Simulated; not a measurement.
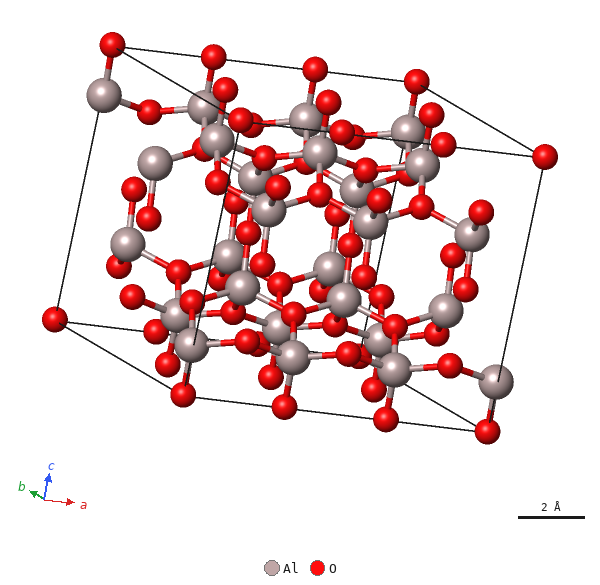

**Figure 1.** The structure as given in the input (ball-and-stick view of the cell of the calculation, seen slightly off an axis). An atom can appear more than once, as a periodic image.

Run report: Al24O35, single-point calculation (part 1 of 3)

System: Al24O35 (defect cell, 59 atoms in the cell).
Method: DFT PBE, scalar-relativistic, plane waves, PAW, spin-polarised.

The structure derives from a Materials Project entry.

Input:
```yaml
crystal:
  lattice:
    - [0.0, 0.0, 9.359586]
    - [-9.227554, 0.0, -3.119862]
    - [4.613777, -9.563279, 0.0]
  atoms:
    - { symbol: Al, position: [0.03904945, 0.6168175173, 0.68266582], spin: 0.2 }
    - { symbol: Al, position: [0.5422695246, 0.1257085652, 0.6705256994] }
    - { symbol: Al, position: [0.8752438556, 0.1247394685, 0.6706630649] }
    - { symbol: Al, position: [0.3753342098, 0.6281545672, 0.6710796154] }
    - { symbol: Al, position: [0.7101218422, 0.6278860831, 0.6710110166] }
    - { symbol: Al, position: [0.2080942098, 0.1263322482, 0.6708841745] }
    - { symbol: Al, position: [0.9592616896, 0.3774463829, 0.3354791551] }
    - { symbol: Al, position: [0.4582754169, 0.8741877206, 0.32842565] }
    - { symbol: Al, position: [0.7912278658, 0.8735768269, 0.3286260813] }
    - { symbol: Al, position: [0.2929582633, 0.3785995674, 0.3289758009] }
    - { symbol: Al, position: [0.6263495827, 0.3784998778, 0.3288678459] }
    - { symbol: Al, position: [0.1249500187, 0.8745355787, 0.3287843297] }
    - { symbol: Al, position: [0.9860596786, 0.955453876, 0.830952013] }
    - { symbol: Al, position: [0.4846475033, 0.4538183753, 0.8255839461] }
    - { symbol: Al, position: [0.8231403158, 0.4572198286, 0.8247177351], spin: 0.2 }
    - { symbol: Al, position: [0.3178161962, 0.9562908164, 0.8304071725] }
    - { symbol: Al, position: [0.6521588712, 0.9560303804, 0.8304017904] }
    - { symbol: Al, position: [0.148538144, 0.4579778233, 0.8250265433], spin: 0.2 }
    - { symbol: Al, position: [0.6829702999, 0.0485919538, 0.1729587792] }
    - { symbol: Al, position: [0.1807721769, 0.5453314296, 0.1682503471] }
    - { symbol: Al, position: [0.5150575941, 0.5449503997, 0.1674972813] }
    - { symbol: Al, position: [0.01633406, 0.0487048923, 0.1735515101] }
    - { symbol: Al, position: [0.3497275098, 0.0487280848, 0.1729255737] }
    - { symbol: Al, position: [0.8496626909, 0.5449977859, 0.167955511] }
    - { symbol: O, position: [0.5046426111, 1.0145866505, 0.7756746774] }
    - { symbol: O, position: [0.839186488, 1.0148881912, 0.7767415619] }
    - { symbol: O, position: [0.3375538207, 0.5120540368, 0.771351901] }
    - { symbol: O, position: [0.6704991614, 0.5116912199, 0.7712103214] }
    - { symbol: O, position: [0.1718523437, 1.0172373807, 0.777340492] }
    - { symbol: O, position: [0.0021503384, 0.0058069742, 0.0029736413] }
    - { symbol: O, position: [0.5016446116, 0.5041782191, -0.0024903909] }
    - { symbol: O, position: [0.8407056804, 0.5050335419, -0.0028952953] }
    - { symbol: O, position: [0.3357281301, 0.0078186582, 0.0027000436] }
    - { symbol: O, position: [0.6689312934, 0.006590534, 0.0024794995] }
    - { symbol: O, position: [0.163532945, 0.5065274057, -0.0023890552] }
    - { symbol: O, position: [0.7545640923, 0.2642589778, 0.2804304593] }
    - { symbol: O, position: [0.2537513488, 0.7608477718, 0.2763437079] }
    - { symbol: O, position: [0.5866861918, 0.7602264148, 0.2757649725] }
    - { symbol: O, position: [0.0885549789, 0.2643392978, 0.2807050882] }
    - { symbol: O, position: [0.421682744, 0.2646340086, 0.2807293381] }
    - { symbol: O, position: [0.920459719, 0.7605807964, 0.2753038709] }
    - { symbol: O, position: [0.915040609, 0.7381999778, 0.7298899389], spin: 0.2 }
    - { symbol: O, position: [0.4126842402, 0.2379915806, 0.7225542401] }
    - { symbol: O, position: [0.7479429696, 0.2398228252, 0.7226036451], spin: 0.2 }
    - { symbol: O, position: [0.2440601298, 0.7387773345, 0.7299122546], spin: 0.2 }
    - { symbol: O, position: [0.5801879324, 0.740203881, 0.7268386113] }
    - { symbol: O, position: [0.0789051107, 0.2408162767, 0.7223506461], spin: 0.2 }
    - { symbol: O, position: [-0.0045041855, 0.4859760381, 0.2266319302] }
    - { symbol: O, position: [0.4951731049, -0.0146155034, 0.2234091115] }
    - { symbol: O, position: [0.8287230623, -0.0136635175, 0.2248212224] }
    - { symbol: O, position: [0.3265502647, 0.4810403363, 0.2166540995] }
    - { symbol: O, position: [0.6611136584, 0.4813078873, 0.2168248489] }
    - { symbol: O, position: [0.1623960541, -0.0139327146, 0.2242111769] }
    - { symbol: O, position: [-0.0033919851, 0.4893275721, 0.5106540044] }
    - { symbol: O, position: [0.501029457, 0.0011808112, 0.4992036065] }
    - { symbol: O, position: [0.8325950177, -0.0027837943, 0.5001206982] }
    - { symbol: O, position: [0.337383315, 0.514357278, 0.4973652798] }
    - { symbol: O, position: [0.6721652668, 0.5138082641, 0.4973671872] }
    - { symbol: O, position: [0.165935884, 3.11571e-05, 0.4999371463] }
magnetization:
  spin_polarized: true
basis:
  ecutwfc: 420
  fft_grid_basis: typed
kpoints:
  mp_grid: { grid: [2, 2, 1] }
hamiltonian:
  xc: pbe
  pseudopotentials: { kind: paw }
scf:
  occupations: { method: gaussian, width: 0.05 }
output:
  forces: true
  stress: false
  eigenvalues: true
  bader: true
  write_density: true
  volumetric_format: npy
  populations: true
```

Launch command:
```bash
dft run input.yaml --threads 4 --pin off --max-ram 10240MiB --backend cpu --events-out ev --progress --plain --runs-dir out
```

The program's output:
```
Engine: dft, aarch64-unknown-linux-gnu
Pseudopotentials: kind: paw
Pseudopotential: Al, paw, valence charge 3, recommended cutoff 420 eV (normal), Al.paw
Pseudopotential: O, paw, valence charge 6, recommended cutoff 420 eV (normal), O.paw
Functional definition: PBE
  parameter kappa = 0.804
  parameter beta = 0.06672455060314922
  exchange = pbe_x(kappa = kappa, mu = beta*pi^2/3)
  correlation = pbe_c(beta = beta)
Crystal: 59 atoms, lattice volume = 825.943 Å³
Basis set: ecut = 420 eV, 16159 PW (Γ), exchange–correlation on 128×144×144 points (8 copies of the dense FFT grid, shifted against one another)
Bands: 201, of which v1, the nominal top of the filled ones, is band 141 counted from 1 (140 counted from 0)
Symmetry: 1 space group operations
Space group: P1 (ITA 1), of the structure as read, at distance tolerance 9.4e-5 Å
Magnetic group: BNS 1.1 (UNI 1), of the structure as read, at distance tolerance 9.4e-5 Å
k-points: 4
Non-local potential: Al, projectors of the file, l = 0: 2, l = 1: 2, l = 2: 1
Non-local potential: O, projectors of the file, l = 0: 2, l = 1: 2, l = 2: 1
PAW form: soft (Blöchl's): semilocal exchange-correlation on the pseudo side does not see the compensation charge
PAW one-centre angular grid: Al, 110 points (default); XC on 64 Gauss nodes
PAW one-centre angular grid: O, 110 points (default); XC on 64 Gauss nodes
Initial density: superposition of atomic densities (chi_scale 0.1, normalization cell, long waves kept (reshape's long-wave potential 0.21 eV rms))
Starting moments: Σ|m| = 1.4 μB on 7 of 59 sites
Initial wavefunctions: pseudopotential atomic-orbital guess
Functional: x = pbe(κ = 0.804, μ = 0.2195149727645171), c = pbe(β = 0.06672455060314922)
SCF iter   1: F=—  HF=-32875.860274 eV  |F-HF|=—  |Δ(HF+E_count)|=         —  Δρ=6.02e-2 (↑5.79e-2 ↓6.02e-2)  dr2=1.25e2  dr2_m=1.31e-1  M=0.000 μB ∫|m|=0.175 μB  β_m=0.30  ethr=3.10e-3  ⟨swp⟩=6.0  Hψ=6875  notcnv=0  defer=107
preconditioner: auto → Resta (q_TF=auto, 2.281 Å⁻¹)  ε∞=2.8  [insulator: Δε(μ)=3.581 eV  Ē_g=16.299 eV  σ=0.050 eV  W_gap=1.00  n_scr=166 (ndim 8)  ℏωp=21.7 eV  f_vac=0.041  D(μ)=0.00/eV (n_scr^D=0)  ε∞_Penn≈2.8]
spin=Collinear: Resta preconditioning applied to the charge; magnetization (m = ρ↑ − ρ↓) channel mixes plain (no charge-response kernel on spin).
SCF iter   2: F=—  HF=-32846.484304 eV  |F-HF|=—  |Δ(HF+E_count)|=    2.94e1  Δρ=2.51e-2 (↑2.39e-2 ↓2.51e-2)  dr2=2.42e1  dr2_m=6.77e-2  M=0.000 μB ∫|m|=0.149 μB  β_m=0.30  ethr=3.10e-3  ⟨swp⟩=2.5  Hψ=3028  notcnv=0  defer=446
SCF iter   3: F=—  HF=-32841.175970 eV  |F-HF|=—  |Δ(HF+E_count)|=    5.31e0  Δρ=1.54e-2 (↑1.54e-2 ↓1.51e-2)  dr2=4.17e0  dr2_m=3.60e-2  M=0.000 μB ∫|m|=0.122 μB  β_m=0.30  ethr=3.10e-3  ⟨swp⟩=2.0  Hψ=2812  notcnv=0  defer=446
SCF iter   4: F=—  HF=-32840.816363 eV  |F-HF|=—  |Δ(HF+E_count)|=   3.60e-1  Δρ=2.78e-3 (↑2.63e-3 ↓2.78e-3)  dr2=1.90e-1  dr2_m=1.89e-2  M=0.000 μB ∫|m|=0.098 μB  β_m=0.30  ethr=1.48e-3  ⟨swp⟩=3.6  Hψ=2053  notcnv=0  defer=446
SCF iter   5: F=—  HF=-32840.861852 eV  |F-HF|=—  |Δ(HF+E_count)|=   4.55e-2  Δρ=1.86e-3 (↑1.86e-3 ↓1.83e-3)  dr2=4.99e-2  dr2_m=1.03e-2  M=0.000 μB ∫|m|=0.075 μB  β_m=0.30  ethr=6.75e-5  ⟨swp⟩=2.0  Hψ=2043  notcnv=0  defer=448
SCF iter   6: F=—  HF=-32840.912079 eV  |F-HF|=—  |Δ(HF+E_count)|=   5.02e-2  Δρ=1.19e-3 (↑1.14e-3 ↓1.19e-3)  dr2=1.54e-2  dr2_m=5.66e-3  M=0.000 μB ∫|m|=0.058 μB  β_m=0.30  ethr=1.77e-5  ⟨swp⟩=2.0  Hψ=1619  notcnv=0  defer=448
SCF iter   7: F=—  HF=-32840.937086 eV  |F-HF|=—  |Δ(HF+E_count)|=   2.50e-2  Δρ=6.96e-4 (↑6.57e-4 ↓6.96e-4)  dr2=1.14e-3  dr2_m=3.14e-3  M=0.000 μB ∫|m|=0.045 μB  β_m=0.30  ethr=5.46e-6  ⟨swp⟩=2.0  Hψ=2040  notcnv=0  defer=448
Mixer restart at iter 7: flushing history
spin-set hold released at iteration 7 (site moments contracting): the magnetisation degrees of freedom join the quasi-Newton model from the next iteration; the mixer history was flushed
SCF iter   8: F=—  HF=-32840.938217 eV  |F-HF|=—  |Δ(HF+E_count)|=   1.13e-3  Δρ=5.15e-4 (↑4.91e-4 ↓5.15e-4)  dr2=6.08e-4  dr2_m=1.76e-3  M=0.000 μB ∫|m|=0.036 μB  β_m=0.65  ethr=4.06e-7  ⟨swp⟩=2.1  Hψ=1946  notcnv=0  defer=448
SCF iter   9: F=—  HF=-32840.939978 eV  |F-HF|=—  |Δ(HF+E_count)|=   1.76e-3  Δρ=8.34e-5 (↑7.79e-5 ↓8.34e-5)  dr2=1.29e-4  dr2_m=1.58e-5  M=0.000 μB ∫|m|=0.006 μB  β_m=0.59  ethr=2.16e-7  ⟨swp⟩=2.0  Hψ=2288  notcnv=0  defer=448
SCF iter  10: F=—  HF=-32840.939985 eV  |F-HF|=—  |Δ(HF+E_count)|=   7.32e-6  Δρ=2.75e-5 (↑2.75e-5 ↓2.35e-5)  dr2=1.36e-5  dr2_m=3.11e-6  M=0.000 μB ∫|m|=0.003 μB  β_m=0.80  ethr=4.57e-8  ⟨swp⟩=2.0  Hψ=2056  notcnv=0  defer=448
SCF iter  11: F=—  HF=-32840.940459 eV  |F-HF|=—  |Δ(HF+E_count)|=   4.74e-4  Δρ=1.21e-5 (↑1.17e-5 ↓1.21e-5)  dr2=3.42e-6  dr2_m=4.53e-8  M=0.000 μB ∫|m|=0.000 μB  β_m=0.70  ethr=4.81e-9  ⟨swp⟩=2.0  Hψ=2400  notcnv=0  defer=448
SCF iter  12: F=—  HF=-32840.940459 eV  |F-HF|=—  |Δ(HF+E_count)|=   5.97e-7  Δρ=4.26e-6 (↑4.26e-6 ↓3.85e-6)  dr2=5.31e-7  dr2_m=7.31e-9  M=0.000 μB ∫|m|=0.000 μB  β_m=0.76  ethr=1.21e-9  ⟨swp⟩=2.0  Hψ=2104  notcnv=0  defer=448
SCF iter  13: F=—  HF=-32840.940460 eV  |F-HF|=—  |Δ(HF+E_count)|=   2.78e-7  Δρ=1.60e-6 (↑1.49e-6 ↓1.60e-6)  dr2=7.37e-8  dr2_m=3.05e-9  M=0.000 μB ∫|m|=0.000 μB  β_m=0.84  ethr=3.55e-11  ⟨swp⟩=18.2  Hψ=10395  notcnv=0
SCF iter  14: F=—  HF=-32840.940460 eV  |F-HF|=—  |Δ(HF+E_count)|=   7.35e-8  Δρ=6.96e-7 (↑6.30e-7 ↓6.96e-7)  dr2=1.12e-8  dr2_m=8.12e-10  M=0.000 μB ∫|m|=0.000 μB  β_m=0.84  ethr=2.61e-11  ⟨swp⟩=4.0  Hψ=4877  notcnv=0
SCF iter  15: F=-32840.940460 eV  HF=-32840.940460 eV  |F-HF|=2.95e-9  |Δ(HF+E_count)|=   6.97e-9  Δρ=4.48e-7 (↑4.48e-7 ↓4.13e-7)  dr2=4.47e-9  dr2_m=1.51e-10  M=0.000 μB ∫|m|=0.000 μB  ethr=3.97e-12  ⟨swp⟩=3.2  Hψ=3654  notcnv=0
SCF 1 converged in 15 iterations: F = -32840.940460 eV  dr2 = 4.47e-9
  greatest PAW one-centre occupation: 0.861 electrons in one spin orbital (limit 2), on the O atom at site 53 (counted from 0), in its partial waves of l = 0
```

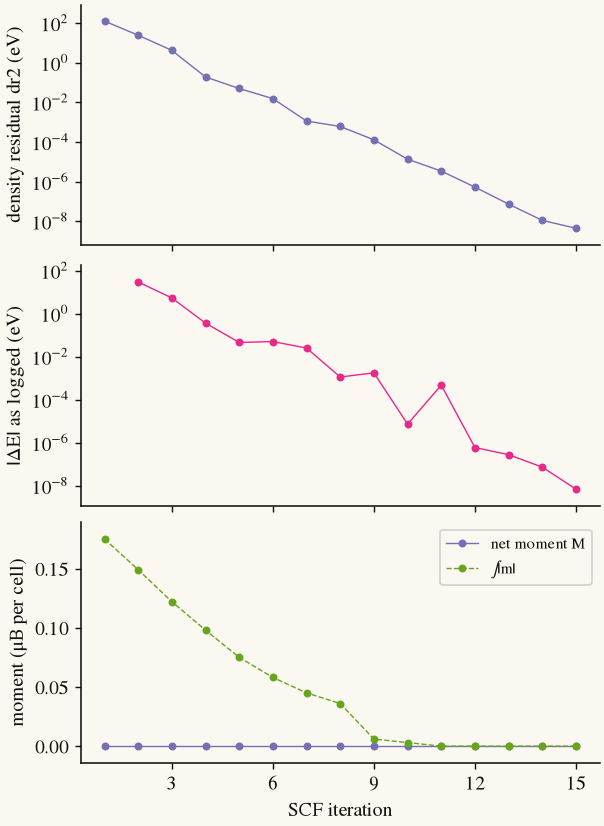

**Figure 2.** Convergence of the self-consistent field: density residual dr2, size of the energy change and magnetic moment against the SCF iteration. The residual falls at every step. The net moment stays at 0.0 μB per cell, and ∫|m| falls to zero.

```
WARN: the starting moments were not kept: the SCF closed with an absolute magnetisation of 1.9e-5 μB, where they sum to 1.4 μB in size (7 sites). That is at most 0.1 of that sum. Measured as dr2_m measures the in/out step, that magnetisation stands 3.1e-11 eV from none, at or under the dr2_threshold of 1.0e-7 eV: it is no larger than a step whose dr2_m would equal this threshold. The system may hold no moment; this SCF shows only that its start led to no more than that. To try another start: raise the starting moments (crystal.atoms[].spin, magnetization.per_species, magnetization.initial_magnetization, or on a non-collinear deck that types none of these the spinor_matrix: blocks that start its atoms; where the total moment is fixed, keep their sum and leave initial_magnetization as it is; typed ones take the place of any that the run laid by itself, positive ones on a crystal's lanthanoids without a Hubbard term where scf.initial_density.shell_occupations: [] is typed) or, if the notice of its spin-set hold's release reads "site moments contracting" or "site moments show no strong build", lengthen the hold (scf.mixing.spin_hold: { on: { confirm: 4 } }). Each may lead to a state that holds a moment. A second SCF, from the converged charge density, with the starting moments and any scf.initial_density.shell_occupations laid on it anew, would have followed, and was not run: the deck does not ask for one (magnetization.retry_lost_moments is false, the default). To let it run, set magnetization.retry_lost_moments: true and run the deck again, where that key's refused combinations let it; where memory then withholds it, that run's warning says so.
SCF converged after 15 iterations
Magnetization: 0.0000 μB (141.0000 up, 141.0000 down)
Absolute magnetization: 0.0000 μB (∫|ρ↑−ρ↓|, with the PAW one-centre terms)
Spin contamination: 0.0000 ħ² per cell (⟨S²⟩ above its minimum at these occupations)
Per-site moments (μB) at R_I (Å): [(2.671472448381706e-8, 0.6966914071223818), (4.17734271937403e-8, 0.6918437993628112), (7.68248716051474e-8, 0.6917207888721904), (3.6020801067310414e-8, 0.6929072432634649), (3.586270812698434e-8, 0.6928111920094389), (4.198260546243716e-8, 0.6920355451994533), (-2.3835382013679616e-9, 0.6971985086736894), (2.5960344632985264e-9, 0.6920578954264809), (3.0595615193729544e-9, 0.6917250909550581), (2.143176998123076e-9, 0.6926673147430193), (2.255364739213402e-9, 0.6925399649287666), (2.0034559996377913e-9, 0.692066928184475), (3.427904350216749e-8, 0.6920453163734318), (-6.514654876285746e-9, 0.6916285507791552), (-3.6628143219107576e-8, 0.6955839536563218), (3.700167614292101e-8, 0.6923315394105157), (-1.4841987066944578e-9, 0.6921238651941413), (-2.934134274109678e-8, 0.6958274127987006), (2.987611938265264e-9, 0.6923611989609582), (-3.0546117565107e-9, 0.6962414710639688), (2.0318129904294785e-9, 0.6913797512951269), (2.3761701225731593e-9, 0.6919800563539635), (2.5974729965751814e-9, 0.6922739986370473), (-3.065081882515589e-9, 0.6960446232042375), (-6.880410027798256e-9, 0.7485325954186156), (1.556150320222711e-8, 0.7480259433733211), (3.707317325110116e-7, 0.7462319008775202), (3.683548658827221e-7, 0.7462655503019069), (9.705746678338338e-9, 0.7470702934833975), (5.8341868884745175e-8, 0.6919800563539635), (4.9537596358080995e-8, 0.6913797512951269), (5.962135701491398e-7, 0.6955839536563218), (5.8341067472345744e-8, 0.6922739986370473), (3.971382968517243e-8, 0.6921238651941413), (5.975529741559391e-7, 0.6958274127987006), (-5.79140598338559e-8, 0.7481006015710479), (-5.769675226177837e-8, 0.7480612198617047), (-6.272818759660667e-8, 0.7474173393338792), (-5.835532097811625e-8, 0.7477874008309026), (-5.874096499174981e-8, 0.7490712038474402), (-6.048241950417566e-8, 0.747765300888034), (-1.5031829280790292e-6, 0.7494654922049295), (-4.5506773174347044e-8, 0.7458923984054705), (-1.541124552280637e-6, 0.7505059153169895), (-1.5042074664667498e-6, 0.7500280694536564), (-3.1987079080710854e-8, 0.7461904620886989), (-1.5316585727839186e-6, 0.7500442650550019), (-4.168195181413335e-8, 0.7543837244101085), (-6.416958752645698e-8, 0.7482674537818914), (-6.63036910157339e-8, 0.7486784956346461), (-5.695375714156118e-8, 0.7488552868035568), (-5.732218358150391e-8, 0.7489047133049639), (-6.787251400126527e-8, 0.7476603753936881), (6.222059927188907e-7, 0.6966914071223818), (5.420686047296134e-8, 0.6918437993628112), (7.08295351175801e-8, 0.6917207888721904), (6.092028855261395e-8, 0.6926673147430193), (6.03579183439513e-8, 0.6925399649287666), (5.48354908467626e-8, 0.6920355451994533)]
Free energy (F): -32840.940460 eV
Harris-Foulkes:  -32840.940460 eV  (|F-HF|=2.95e-9)
Internal energy: -32840.940460 eV  (E = F + TS)
E sigma→0 (E₀):  -32840.940460 eV
Fermi energy:    4.835128 eV
--- Per-component energies (eV) ---
  E_band       = -1101.753210
  E_kinetic    = 6809.371092
  E_local      = -17845.176342  (includes V_loc(G=0)·N_el)
  E_nonlocal   = 1914.787717
  E_hartree    = 6703.382227
  E_xc         = -3560.978898
  E_vxc        = -4020.755942  (∫ρ·V_xc dr)
  E_paw        = -16775.952115  (= ΣΔE_a)
  E_vpaw       = -1366.829418  (= ΣTr[D̂ρ^β])
  E_aug_tail   = 0.088423  (compensation charges beyond the density's cutoff)
  E_ewald      = -10086.462563
  E_smearing   = -0.000000  (= −TS)
  E_closure    = 0.000000  (closes the sum)
  Σ components = -32840.940460   (vs F -32840.940460, Δ=0.00e0)
```

Timing: the run behind this (59 atoms in its input) needed 6.9 min on 4 threads of Arm Neoverse N1, with a peak memory of 3.4 GiB. The host was shared, and the program was a development build.
